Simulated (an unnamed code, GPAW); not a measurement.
**Energy-loss spectra of Sr3SiS (model structure) at finite momentum**

Aim: the loss function of Sr3SiS (model structure) against energy and momentum transfer, as electron energy-loss or inelastic X-ray scattering sees it. The structure is a model built here, which may or may not match a known phase. It was built so: All O replaced by S and Sn replaced by Si in the Pm-3m structure of Sr3SnO. The cell is first relaxed with the unnamed code.

Calculated with GPAW 26.7.0; DFT, PBE, plane-wave PAW (GPAW data sets), scalar-relativistic, RPA, finite momentum transfer.

## 1. Set-up

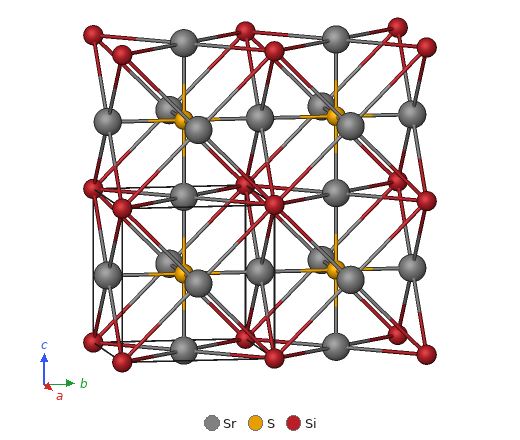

The starting structure, seen slightly off an axis (strontium grey, sulfur orange, silicon red). 1×2×2 cells are drawn. Some periodic images of atoms are drawn too.

## 2. Relaxation

The structure was built or cut out here, so it is relaxed before any spectrum is computed.

This step: DFT, PBE, plane-wave PAW, default files, scalar-relativistic, relaxation (unnamed code).

Contents of input.yaml:

```yaml
crystal:
  lattice:
    - [5.18416203, 0.0, 0.0]
    - [0.0, 5.18416203, 0.0]
    - [0.0, 0.0, 5.18416203]
  atoms:
    - { symbol: Sr, position: [0.5, 0.5, 0.0] }
    - { symbol: Sr, position: [0.5, 0.0, 0.5] }
    - { symbol: Sr, position: [0.0, 0.5, 0.5] }
    - { symbol: S, position: [0.5, 0.5, 0.5] }
    - { symbol: Si, position: [0.0, 0.0, 0.0] }
kpoints:
  mp_grid: { grid: [5, 5, 5] }
scf:
  occupations: { method: fermi_dirac, width: 0.05 }
hamiltonian:
  xc: pbe
output:
  forces: true
  stress: true
relax:
  f_tol: 0.02
  max_steps: 50
  cell: {}
```

Command:

```bash
dft run input.yaml --threads 1 --pin off --max-ram 4096MiB --backend cpu --events-out ev --progress --plain --runs-dir out
```

Numbers of over 12 decimals in the logs are rounded to 6 here.

Output:

```text
Engine: dft, aarch64-unknown-linux-gnu
Pseudopotentials: kind: paw
Pseudopotential: Sr, paw, valence charge 10, recommended cutoff 420 eV (normal), Sr.paw
Pseudopotential: S, paw, valence charge 6, recommended cutoff 420 eV (normal), S.paw
Pseudopotential: Si, paw, valence charge 4, recommended cutoff 420 eV (normal), Si.paw
Functional definition: PBE
  parameter kappa = 0.804
[...]
cell:  # Å, volume = 174.9918 Å³
    - [5.593358, 0, 0]
    - [0, 5.593358, 0]
    - [0, 0, 5.593358]
  atoms:
    - { symbol: Sr, position: [0.500000, 0.500000, 0] }
    - { symbol: Sr, position: [0.500000, 0, 0.500000] }
    - { symbol: Sr, position: [0, 0.500000, 0.500000] }
    - { symbol: S, position: [0.500000, 0.500000, 0.500000] }
    - { symbol: Si, position: [0, 0, 0] }
[key lines of the parts left out:]
SCF converged after 6 iterations
Free energy (F): -12174.335407 eV
Fermi energy:    6.525588 eV
P = ⅓ Tr σ = 0.0203 GPa (0.203 kbar)
```

It took 24 s on 1 thread of Arm Neoverse N1, shared host; peak memory 0.38 GiB.

Step by step:

| step | energy less that of the first step (eV) | largest force component (eV/Å) | pressure (GPa) | volume (Å³) |
| --- | --- | --- | --- | --- |
| 1 | 0.0000 | 0.0000 | 12.10 | 139.33 |
| 2 | -0.9605 | 0.0000 | 3.30 | 160.71 |
| 3 | -1.0835 | 0.0000 | 0.87 | 170.50 |
| 4 | -1.0948 | 0.0000 | -0.16 | 175.89 |
| 5 | -1.0953 | 0.0000 | 0.00 | 174.99 |
| 6* | -1.0985 | 0.0000 | 0.02 | 174.99 |

Relaxation steps marked * repeat the geometry before them on a plane-wave basis chosen anew for their cell, so energy and pressure can jump there.

Forces are held to the 48 operations that the run works with; a distortion that breaks them can't arise in this run.

| conventional cell, symmetrised | before | after | change |
| --- | --- | --- | --- |
| a (Å) | 5.184 | 5.593 | +7.9 % |
| b (Å) | 5.184 | 5.593 | +7.9 % |
| c (Å) | 5.184 | 5.593 | +7.9 % |
| volume (Å³/atom) | 27.87 | 35.00 | +25.6 % |

The relaxed structure:

```xyz
5
Lattice="5.5934 0.0000 0.0000 0.0000 5.5934 0.0000 0.0000 0.0000 5.5934" Properties=species:S:1:pos:R:3 pbc="T T T"
Sr    2.7967    2.7967    0.0000
Sr    2.7967    0.0000    2.7967
Sr    0.0000    2.7967    2.7967
S     2.7967    2.7967    2.7967
Si    0.0000    0.0000    0.0000
```

The relaxation ends with a pressure of 0.02 GPa.

## 3. Ground state

First the ground state: is it a metal or has it a gap?

This step: DFT, PBE, plane-wave PAW (GPAW data sets), scalar-relativistic, ground state (GPAW 26.7.0).

Contents of gs.py:

```python
from ase import Atoms
from ase.dft.bandgap import bandgap
from gpaw import GPAW, PW, FermiDirac

atoms = Atoms(['Sr', 'Sr', 'Sr', 'S', 'Si'],
              cell=[[5.593357793300, 0.000000000000, 0.000000000000],
                    [0.000000000000, 5.593357793300, 0.000000000000],
                    [0.000000000000, 0.000000000000, 5.593357793300]],
              scaled_positions=[[0.500000000000, 0.500000000000, 0.000000000000],
                                [0.500000000000, 0.000000000000, 0.500000000000],
                                [1.000000000000, 0.500000000000, 0.500000000000],
                                [0.500000000000, 0.500000000000, 0.500000000000],
                                [1.000000000000, 1.000000000000, 1.000000000000]],
              pbc=[True, True, True])
atoms.calc = GPAW(mode=PW(500), xc='PBE', kpts={'size': (4, 4, 4), 'gamma': True},
                  occupations=FermiDirac(0.05), maxiter=150, txt='gs.txt')
print('energy (eV)', atoms.get_potential_energy())
print('Fermi level (eV)', atoms.calc.get_fermi_level())
print('valence electrons', atoms.calc.get_number_of_electrons())
print('gap (eV)', bandgap(atoms.calc, output=None)[0])
print('direct gap (eV)', bandgap(atoms.calc, direct=True, output=None)[0])
atoms.calc.write('gs.gpw')
```

Command:

```bash
OMP_NUM_THREADS=1 python gs.py
```

Output:

```text
__  _  _
 | _ |_)|_||  |
 |__||  | ||/\| - 26.7.0

Versions:
  Python: 3.12.14
  ASE:    3.29.0
  Numpy:  2.5.5
  Scipy:  1.18.1
  Libxc:  7.0.0

Input parameters:
  mode=PW(ecut=500.0),
  kpts=MonkhorstPack(size=(4, 4, 4), gamma=True),
  maxiter=150,
  occupations=Occupations(name='fermi-dirac', width=0.05, fixmagmom=False),
  xc=XC(name='PBE')

Diagonalizing LCAO Hamiltonian
Converting LCAO to pw mode
[...]
| band index |      eig [eV] | occ [0-2] |
|          0 |       -31.488 |     2.000 |
|        ... |               |           |
|         13 |        -1.501 |     2.000 |
|         14 |         1.032 |     2.000 |
[...]
|         21 |         5.036 |     0.242 |
|         22 |         5.036 |     0.242 |

No gap
No difference between direct/indirect transitions

--- standard output ---
energy (eV) -18.264152
Fermi level (eV) 4.936718
valence electrons 40.0
gap (eV) 0.0
direct gap (eV) 0.0
[key lines of the parts left out:]
Converged in 11 steps
Free energy:     -18.266674
dipole moment: (34.187742, -9.729113, -9.729113)  # |e|*Ang
```

This step gave:

- energy: -18.26 eV
- Fermi energy: 4.937 eV
- electrons: 40

There are states at the Fermi level within the smearing, so the occupations stay smeared.

## 4. Bands for the response

The response needs many more empty bands than the density does.

This step: DFT, PBE, plane-wave PAW (GPAW data sets), scalar-relativistic, bands at fixed density (GPAW 26.7.0).

Contents of nscf.py:

```python
from ase.dft.bandgap import bandgap
from gpaw import GPAW, FermiDirac

calc = GPAW('gs.gpw').fixed_density(kpts={'size': (6, 6, 6), 'gamma': True}, nbands=82, convergence={'bands': 76},
                                    occupations=FermiDirac(0.05), txt='nscf.txt')
print('gap (eV)', bandgap(calc, output=None)[0])
print('direct gap (eV)', bandgap(calc, direct=True, output=None)[0])
print('top band over the Fermi level (eV)', min(calc.get_eigenvalues(kpt=k)[75] for k in range(len(calc.get_ibz_k_points()))) - calc.get_fermi_level())
calc.write('full.gpw', mode='all')
```

Command:

```bash
OMP_NUM_THREADS=1 python nscf.py
```

Output:

```text
Diagonalizing LCAO Hamiltonian
Converting LCAO to pw mode
convergence criteria:
- Maximum integral of absolute [eigenst]ate change: 4e-08 eV^2 / valence electron
maximum number of iterations: 150

SCF iterations
|iter     |      energy | eigst |  dens |
|iter:   1||             | +3.63 |       |
|iter:   2||             | +2.34 |       |
|iter:   3||             | +1.35 |       |
[...]
|iter:  16||             | -6.94 |       |
|iter:  17||             | -7.39 |       |
|iter:  18||             | -7.66c|       |
SCF steps: 18
  __  _  _
 | _ |_)|_||  |
 |__||  | ||/\| - 26.7.0

Versions:
  Python: 3.12.14
  ASE:    3.29.0
  Numpy:  2.5.5
  Scipy:  1.18.1
  Libxc:  7.0.0

Input parameters:
  mode=PW(ecut=500.0),
  convergence={'bands': 76},
  gpts=array([30, 30, 30]),
  kpts=MonkhorstPack(size=(6, 6, 6), gamma=True),
  maxiter=150,
  nbands=82,
  occupations=Occupations(name='fermi-dirac', width=0.05, fixmagmom=False),
  parallel={},
  xc=XC(name='PBE')

--- standard output ---
gap (eV) 0.0
direct gap (eV) 0.0
top band over the Fermi level (eV) 19.057879
```

## 5. Loss at finite momentum

The inverse dielectric function at finite momentum is what electrons and inelastic X-rays measure.

This step: DFT, PBE, plane-wave PAW (GPAW data sets), scalar-relativistic, RPA, finite momentum transfer (GPAW 26.7.0).

Contents of eels.py:

```python
import numpy as np
from gpaw.response.df import DielectricFunction

df = DielectricFunction('full.gpw', frequencies={'type': 'nonlinear', 'domega0': 0.03, 'omega2': 8},
                        ecut=60,
                        eta=0.2,
                        nbands=76,
                        txt='df.txt')
for i, q_c in enumerate([[0.1666666667, 0.0000000000, 0.0000000000], [0.3333333333, 0.0000000000, 0.0000000000], [0.5000000000, 0.0000000000, 0.0000000000]]):
    df.get_eels_spectrum(xc='RPA', q_c=np.array(q_c), filename=f'eels_{i}.csv')
```

Command:

```bash
OMP_NUM_THREADS=1 python eels.py
```

Output:

```text
Using integrator: PointIntegrator
NonLinearFrequencyDescriptor(from 0.000 to 57.539 eV, 483 points)
Nonperiodic BCs:  [False False False]
Using integrator: PointIntegrator
NonLinearFrequencyDescriptor(from 0.000 to 57.539 eV, 483 points)
Nonperiodic BCs:  [False False False]
Using integrator: PointIntegrator

Calculating chi0 body with:
    Ground state adapter containing:
    Number of spins: 1
    Number of kpoints: 216
    Number of irreducible kpoints: 20
    Number of completely occupied states: 17
    Number of partially occupied states: 26

    Linear response parametrization:
    q_c: [0.1666666667, 0.0, 0.0]
    Number of frequency points: 483
    Planewave cutoff: 60.0
    Number of bands: 76
    Number of planewaves: 183
    Broadening (eta): 0.2

Integrating chi0 body.

Symmetries of q_c:
    Direct symmetries (Uq -> q): 8
    Indirect symmetries (TUq -> q): 0
In total 8 allowed symmetries.

60 groups of equivalent kpoints. 72.222222% reduction.

Integral kind: spectral function
```

Read-outs, printed or worked out from the files:

```
centre of weight of the strongest loss peak in the window : 11.73 eV
```

The loss function −Im 1/ε(q,E) has structure finer than the step of the table below, so its rows give means over 2 eV, whole bins alone (the curve runs from 0 to 19.0 eV). Peaks (eV: height): q = 0.19 Å⁻¹ 6.2: 0.698, 10.4: 1.19, 11.8: 1.59; q = 0.37 Å⁻¹ 10.0: 0.915, 11.6: 1.40; q = 0.56 Å⁻¹ 6.3: 0.676, 10.3: 1.01, 11.6: 1.05.

The momentum lies along (1.00, 0.00, 0.00); shown as far as the bands summed reach, 19 eV; sum at mesh points, not converged in k. The loss function −Im 1/ε(q,E) by energy loss; means over each step:

| energy loss (eV) | q = 0.19 Å⁻¹ | q = 0.37 Å⁻¹ | q = 0.56 Å⁻¹ |
| --- | --- | --- | --- |
| 2 | 0.0783 | 0.0677 | 0.0653 |
| 4 | 0.230 | 0.195 | 0.164 |
| 6 | 0.528 | 0.502 | 0.451 |
| 8 | 0.501 | 0.557 | 0.540 |
| 10 | 0.921 | 0.806 | 0.833 |
| 12 | 1.33 | 1.16 | 0.881 |
| 14 | 0.706 | 0.754 | 0.720 |
| 16 | 0.350 | 0.376 | 0.430 |

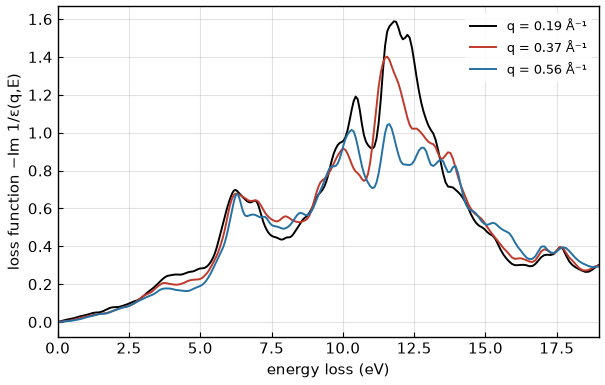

Loss function −Im 1/ε(q,E), plotted against energy loss.

## 6. Results

* centre of weight of the strongest loss peak in the window (loss at finite momentum, q = 0.19 per Å): 11.7 eV

What this shows: At q = 0.19 Å⁻¹ the loss function has distinct maxima near 6.2 eV, 10.5 eV, 11.8 eV and 17.6 eV. Loss at finite momentum: the centre of weight of the main loss peak, taken over the points above half height, moves from 11.7 eV at q = 0.19 Å⁻¹ to 11.6 eV at 0.56 Å⁻¹. Heights and fine structure depend on the k-mesh and the broadening typed. The window ends at 19 eV, and stronger loss can lie above it. 

[Machine, clock and banner lines and Python warnings are left out of the logs.]

[Logs are printed without paths, hosts, clocks, repeated set-up lines and the standing remarks that a program may print on its own settings, such as how far it seeks lower states.]

[Hosts, paths, dates, database ids (printed as entryN), source tags and the programs' standing remarks are cut or masked in the printed files.]
